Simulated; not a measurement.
**GaH2OS− (SMILES [OH][GaH][S-]): functionals against CCSD(T) at one geometry**

The atoms stand at a structure displaced at random from a GFN2-xTB minimum. How far do the functionals agree with CCSD(T) there?

Computed with an electronic-structure code, Gaussian basis. Level: single points in def2-TZVPPD.

Correlated methods freeze the cores. Filled d shells of the heavier atoms are correlated.

**1. The starting structure**

SMILES `[OH][GaH][S-]`, 5 atoms, charge -1, spin multiplicity 1.

Atoms are counted from 1 here; the program's logs count them from 0.

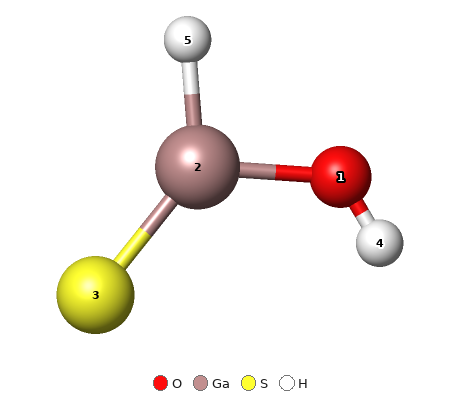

The starting geometry (oxygen red, gallium pink, sulfur yellow, hydrogen white); atoms are numbered from 1 in the order of the file.

As a file:

```xyz
5
GaH2OS
O    -1.1117    0.5554   -0.3772
Ga    0.5274   -0.0165    0.1926
S     1.0807   -2.0068    0.3971
H    -1.8237   -0.0338   -0.6825
H     1.2173    1.4230    0.4266
```

**2. CCSD(T)/def2-TZVPPD**

File run/in.yaml:

```yaml
crystal:
  periodic: [false, false, false]
  atoms:
    - {symbol: O, position_ang: [-1.111700, 0.555400, -0.377200]}
    - {symbol: Ga, position_ang: [0.527400, -0.016500, 0.192600]}
    - {symbol: S, position_ang: [1.080700, -2.006800, 0.397100]}
    - {symbol: H, position_ang: [-1.823700, -0.033800, -0.682500]}
    - {symbol: H, position_ang: [1.217300, 1.423000, 0.426600]}
basis:
  gaussian: {orbitals: "def2-TZVPPD.json"}
total_charge: -1
correlation: {method: ccsd_t}
output: {forces: true}
```

The basis file named in the input lies beside it (Basis Set Exchange, JSON).

The command line of these runs was not kept.

The program printed (excerpt; [...] marks lines left out):

```text
Functional definition: HF
  name "HF"
  cite "Fock, Z. Phys. 61, 126 (1930) doi:10.1007/BF01340294"
  parent pbe
[...]
1065 factors; integrals over basis functions are off by at most 8.6e-4 eV
[...]
mean field -65224.59071389 eV, -2396.9594979200 hartree, gradient 3.3e-6 eV, S^2 0.000000; 0 other end points of the search recorded, 0 dependent functions left out
15 core orbitals not correlated: weight in the atoms' cores, before any rotation towards them, 1.000 or more for the frozen orbitals, at most 0.000 for the correlated occupied ones
reference -65224.59071389 eV, -2396.9594979200 hartree; 14, 14 occupied and 150, 150 virtual orbitals, 1065 factors
second order -18.05922777 eV of doubles, -0.00000000 eV of singles
cycle   1  -17.69896492 eV  change    3.6e-1 eV  update   1.2e-1
[...]
cycle  12  -18.34749075 eV  change   -1.0e-5 eV  update   4.8e-6
perturbative correction -0.83523140 eV, -0.0306941877 hartree
[...]
working
Total energy: -65243.77343604 eV, -2397.6644499565 hartree
Atom 0 at    -1.111700     0.555400    -0.377200 Å, force    -1.133180     0.204201    -0.462740 eV/Å
Atom 1 at     0.527400    -0.016500     0.192600 Å, force    -0.016994     0.867612    -0.017675 eV/Å
Atom 2 at     1.080700    -2.006800     0.397100 Å, force     0.296074    -0.795045     0.099061 eV/Å
Atom 3 at    -1.823700    -0.033800    -0.682500 Å, force     0.884197     0.108656     0.378479 eV/Å
Atom 4 at     1.217300     1.423000     0.426600 Å, force    -0.030097    -0.385424     0.002875 eV/Å
Dipole moment:    -0.296938     0.472250    -0.123895 e Å
```

Wall time 2.4 min (4 threads, shared host); peak memory 3 GiB.

**3. PBE0-D4/def2-TZVPPD**

run/in.yaml, as its differences from that of step 2:

```diff
@@ -11,3 +11,3 @@
 total_charge: -1
-correlation: {method: ccsd_t}
-output: {forces: true}
+hamiltonian: {xc: pbe0, dispersion: d4}
+output: {forces: true, orbitals: {seedname: orbitals}}
```

The program printed (excerpt; [...] marks lines left out):

```text
Functional definition: PBE0
  name "PBE0"
  cite "Adamo & Barone, J. Chem. Phys. 110, 6158 (1999) doi:10.1063/1.478522"
  cite "Perdew, Burke & Ernzerhof, Phys. Rev. Lett. 77, 3865 (1996) doi:10.1103/PhysRevLett.77.3865"
  parent pbe
[...]
1082 factors; their error is unknown
[...]
mean field -65284.80375713 eV, -2399.1722864453 hartree, gradient 1.7e-5 eV, S^2 0.000000; 0 other end points of the search recorded, 0 dependent functions left out
[...]
reference -65284.80379544 eV, -2399.1722878530 hartree; 29, 29 occupied and 150, 150 virtual orbitals, 1082 factors
Total energy: -65284.89982011 eV, -2399.1758166944 hartree
Atom 0 at    -1.111700     0.555400    -0.377200 Å, force    -1.162307     0.074715    -0.480387 eV/Å
Atom 1 at     0.527400    -0.016500     0.192600 Å, force    -0.038266     0.634878    -0.022723 eV/Å
Atom 2 at     1.080700    -2.006800     0.397100 Å, force     0.224144    -0.572112     0.072594 eV/Å
Atom 3 at    -1.823700    -0.033800    -0.682500 Å, force     0.983122     0.198493     0.420374 eV/Å
Atom 4 at     1.217300     1.423000     0.426600 Å, force    -0.006693    -0.335974     0.010142 eV/Å
Dipole moment:    -0.304080     0.486122    -0.126760 e Å
```

It took 2.3 s on 4 threads, shared host; peak memory 0.42 GiB.

**4. wB97M-V/def2-TZVPPD**

run/in.yaml, as its differences from that of step 3:

```diff
@@ -11,3 +11,3 @@
 total_charge: -1
-hamiltonian: {xc: pbe0, dispersion: d4}
-output: {forces: true, orbitals: {seedname: orbitals}}
+hamiltonian: {xc: {name: wB97M-V}}
+output: {forces: true}
```

The log in run was not kept; the run's report gives a total energy of -65293.652962 eV.

Wall time 5.5 s (4 threads, shared host); peak memory 0.54 GiB.

**5. r2SCAN-D4/def2-TZVPPD**

run/in.yaml, as its differences from that of step 4:

```diff
@@ -11,3 +11,3 @@
 total_charge: -1
-hamiltonian: {xc: {name: wB97M-V}}
+hamiltonian: {xc: r2scan, dispersion: d4}
 output: {forces: true}
```

The log in run was not kept; the run's report gives a total energy of -65295.769104 eV.

Run time: 2.6 s. Hardware: 4 threads, shared host; peak memory 0.24 GiB.

**6. PBE-D4/def2-TZVPPD**

run/in.yaml, as its differences from that of step 5:

```diff
@@ -11,3 +11,3 @@
 total_charge: -1
-hamiltonian: {xc: r2scan, dispersion: d4}
+hamiltonian: {xc: pbe, dispersion: d4}
 output: {forces: true}
```

The log in run was not kept; the run's report gives a total energy of -65283.080556 eV.

Wall time 1.1 s (4 threads, shared host); peak memory 0.22 GiB.

**7. SPW92/def2-TZVPPD**

run/in.yaml, as its differences from that of step 6:

```diff
@@ -11,3 +11,3 @@
 total_charge: -1
-hamiltonian: {xc: pbe, dispersion: d4}
+hamiltonian: {xc: lda}
 output: {forces: true}
```

The log in run was not kept; the run's report gives a total energy of -65163.328130 eV.

It took 0.8 s on 4 threads, shared host; peak memory 0.22 GiB.

**8. BHLYP-D4/def2-TZVPPD**

run/in.yaml, as its differences from that of step 7:

```diff
@@ -11,3 +11,3 @@
 total_charge: -1
-hamiltonian: {xc: lda}
+hamiltonian: {xc: {name: BHLYP}, dispersion: d4}
 output: {forces: true}
```

The log in run was not kept; the run's report gives a total energy of -65295.999065 eV.

Run time: 2.3 s. Hardware: 4 threads, shared host; peak memory 0.44 GiB.

**9. Side by side**

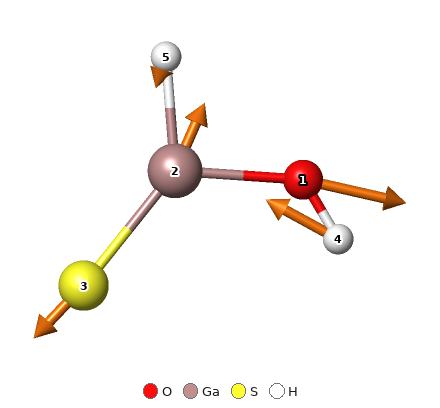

Forces at CCSD(T); the longest arrow is 1.24 eV/Å.

| method | RMS force component (eV/Å) | RMS error against CCSD(T) (eV/Å) | angle to CCSD(T) forces (°) |
| --- | --- | --- | --- |
| CCSD(T) | 0.523 | reference | reference |
| PBE0-D4 | 0.495 | 0.100 | 10.8 |
| wB97M-V | 0.499 | 0.098 | 10.6 |
| r2SCAN-D4 | 0.454 | 0.095 | 7.7 |
| PBE-D4 | 0.480 | 0.194 | 21.7 |
| SPW92 | 0.283 | 0.314 | 30.3 |
| BHLYP-D4 | 0.630 | 0.242 | 21.8 |

Cost and force error (times from a shared host):

| method | time | RMS force error (eV/Å) |
| --- | --- | --- |
| CCSD(T) | 2.4 min | 0 |
| PBE0-D4 | 2.3 s | 0.100 |
| wB97M-V | 5.5 s | 0.098 |
| r2SCAN-D4 | 2.6 s | 0.095 |
| PBE-D4 | 1.1 s | 0.194 |
| SPW92 | 0.8 s | 0.314 |
| BHLYP-D4 | 2.3 s | 0.242 |

**10. Results**

```
              quantity                                                                                          value
   RMS force component                                                           0.283 to 0.630 eV/Å over the methods
       RMS force error  PBE0-D4 0.100, wB97M-V 0.098, r2SCAN-D4 0.095, PBE-D4 0.194, SPW92 0.314, BHLYP-D4 0.242 eV/Å
HOMO and LUMO, PBE0-D4                                                                              -1.23 and 3.41 eV
         T1 diagnostic                                                                                          0.015
```

What this shows: On forces the order runs from r2SCAN-D4 to SPW92. Frozen-core CCSD(T) forces in triple zeta carry basis errors of their own, and this is one geometry, so small gaps rank nothing.
